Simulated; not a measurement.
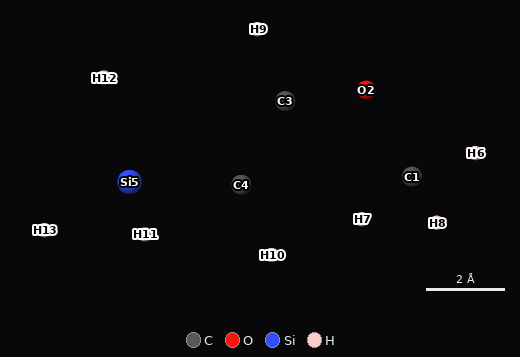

**Figure 1.** The structure (ball-and-stick view, seen at a tilt; atoms are numbered from 1 in the order of the input). Sticks are drawn by distance; a stretched bond gets none, so the picture shows separate pieces.

## Single-point calculation, with input and output: C3H8OSi (charge +1)

- system: C3H8OSi, charge +1, multiplicity 2
- method: UKS wB97X/6-31G*

Some settings of this run were made unusual or wrong on purpose. The geometry comes from this level: PBE0-D4/def2-TZVP. Figures and captions count atoms from 1; the log counts them from 0 in places.

The program's output:
```
Functional definition: wB97X
  name "wB97X"
  cite "Chai & Head-Gordon, J. Chem. Phys. 128, 084106 (2008) doi:10.1063/1.2834918"
  cite "Becke, J. Chem. Phys. 107, 8554 (1997) doi:10.1063/1.475007"
  parameter omega = 0.3/bohr
  parameter cx = 0.157706
  parameter cx1 = 0.726479
  parameter cx2 = 1.04760
  parameter cx3 = -5.70635
  parameter cx4 = 13.2794
  parameter css1 = -4.33879
  parameter css2 = 18.2308
  parameter css3 = -31.7430
  parameter css4 = 17.2901
  parameter cos1 = 2.37031
  parameter cos2 = -11.3995
  parameter cos3 = 6.58405
  parameter cos4 = -3.78132
  # The coefficients of nought are those of the uniform gas.
  exchange = spin_sum(e_x_unif_sr(omega)*poly(b97_u_x, 1 - cx, cx1, cx2, cx3, cx4)) + cx*exact_x_sr(omega)
      + exact_x_lr(omega)
  correlation = spin_sum(e_c_pw_same_spin*poly(b97_u_same, 1, css1, css2, css3, css4))
      + integral(e_c_pw_opposite_spin*poly(b97_u_opposite, 1, cos1, cos2, cos3, cos4))
981 factors; integrals over basis functions are off by at most 3.1e-4 eV
279 factors; integrals over basis functions are off by at most 2.2e-5 eV
mean field evaluation 1: about -13048.1032 eV, gradient 7.6e1 eV
mean field evaluation 2: about -12126.5611 eV, gradient 1.5e2 eV
mean field evaluation 4: about -13065.5821 eV, gradient 5.3e1 eV
mean field evaluation 8: about -13082.9882 eV, gradient 4.4e1 eV
mean field evaluation 16: about -13108.8462 eV, gradient 1.7e0 eV
mean field evaluation 32: about -13109.1104 eV, gradient 2.0e-5 eV
mean field evaluation 64: about -13105.8803 eV, gradient 2.4e0 eV
mean field evaluation 96: about -13109.0050 eV, gradient 3.4e-1 eV
mean field evaluation 128: about -13109.0893 eV, gradient 2.4e-6 eV
mean field evaluation 160: about -13109.0736 eV, gradient 1.2e-1 eV
mean field evaluation 192: about -13109.0992 eV, gradient 3.6e-1 eV
mean field -13109.11038585 eV, -481.7509210059 hartree, gradient 3.7e-7 eV, S^2 6.149911; 8 other end points of the search recorded, 0 dependent functions left out
the calculation of the forces begins
reference -13109.11036387 eV, -481.7509201982 hartree; 24, 23 occupied and 71, 72 virtual orbitals, 981 factors
Total energy: -13109.11036387 eV, -481.7509201982 hartree
Atom 0 at    -2.657220     3.337179     1.028417 Å, force    -0.983668     0.978694    -0.877797 eV/Å
Atom 1 at    -1.153555     1.908991     2.701509 Å, force     0.183505    -0.322557    -0.520771 eV/Å
Atom 2 at     0.245142     0.055776     1.692125 Å, force     0.626753    -0.632571     0.513884 eV/Å
Atom 3 at     0.414520    -0.640105    -0.731709 Å, force    -0.626362     0.633114    -0.508761 eV/Å
Atom 4 at     2.484994    -3.273572    -1.688538 Å, force    -0.090768     0.070550    -0.173310 eV/Å
Atom 5 at    -3.641212     4.730754     2.176918 Å, force     1.032193    -1.472603    -1.257418 eV/Å
Atom 6 at    -1.488485     4.299018    -0.381955 Å, force    -1.200922    -0.958138     1.415642 eV/Å
Atom 7 at    -4.035685     2.135797     0.060571 Å, force     1.380503     1.234135     0.967173 eV/Å
Atom 8 at     1.307031    -0.890937     3.172431 Å, force    -0.995107     0.887846    -1.383904 eV/Å
Atom 9 at    -0.680621     0.358118    -2.151297 Å, force     0.917516    -0.792388     1.403978 eV/Å
Atom 10 at     1.034213    -5.345436    -2.923189 Å, force     0.224740     0.389790     0.256810 eV/Å
Atom 11 at     3.761255    -4.299800     0.598328 Å, force    -0.110710     0.089731    -0.195090 eV/Å
Atom 12 at     4.448172    -2.441359    -3.525641 Å, force    -0.357675    -0.105602     0.359564 eV/Å
Dipole moment:     1.900587    -2.504790    -1.305803 e Å
```

The run was set up as follows.

Input file:
```yaml
crystal:
  periodic: [false, false, false]
  atoms:
    - {symbol: C, position_ang: [-2.657220, 3.337179, 1.028417]}
    - {symbol: O, position_ang: [-1.153555, 1.908991, 2.701509]}
    - {symbol: C, position_ang: [0.245142, 0.055776, 1.692125]}
    - {symbol: C, position_ang: [0.414520, -0.640105, -0.731709]}
    - {symbol: Si, position_ang: [2.484994, -3.273572, -1.688538]}
    - {symbol: H, position_ang: [-3.641212, 4.730754, 2.176918]}
    - {symbol: H, position_ang: [-1.488485, 4.299018, -0.381955]}
    - {symbol: H, position_ang: [-4.035685, 2.135797, 0.060571]}
    - {symbol: H, position_ang: [1.307031, -0.890937, 3.172431]}
    - {symbol: H, position_ang: [-0.680621, 0.358118, -2.151297]}
    - {symbol: H, position_ang: [1.034213, -5.345436, -2.923189]}
    - {symbol: H, position_ang: [3.761255, -4.299800, 0.598328]}
    - {symbol: H, position_ang: [4.448172, -2.441359, -3.525641]}
basis:
  gaussian: {orbitals: "6-31G*", final_grid: {core_spheres: 8, valence_spheres: 7, degree: 23}}
total_charge: 1
magnetization: {spin_polarized: true, initial_magnetization: 1}
hamiltonian: {xc: {name: wB97X}}
output: {forces: true}
```

Launch command:
```bash
dft run in.yaml --threads 4 --pin off --events-out ev --progress --plain --max-ram 10444MiB
```

Outcome:

```json
{"quantity": "outcome", "value": "converged"}
{"quantity": "total energy", "value": "−13109.1104 eV"}
{"quantity": "⟨S²⟩", "value": "6.150"}
{"quantity": "SCF solution under orbital rotations", "value": "stable"}
{"quantity": "largest force (length of the vector)", "value": "2.194 eV/Å"}
{"quantity": "hardware", "value": "4 threads of Arm Neoverse V2, 23 GiB of memory available, shared host"}
{"quantity": "wall time", "value": "19 s (CPU time 68 s)"}
{"quantity": "peak memory", "value": "0.34 GiB"}
```

A setting was made wrong on purpose: the coordinates are scaled as if typed in the wrong unit. The program still converged; that alone doesn't make its numbers results for the intended system. ⟨S²⟩ is 6.15 against 0.75 for a pure state: the solution is spin-contaminated.
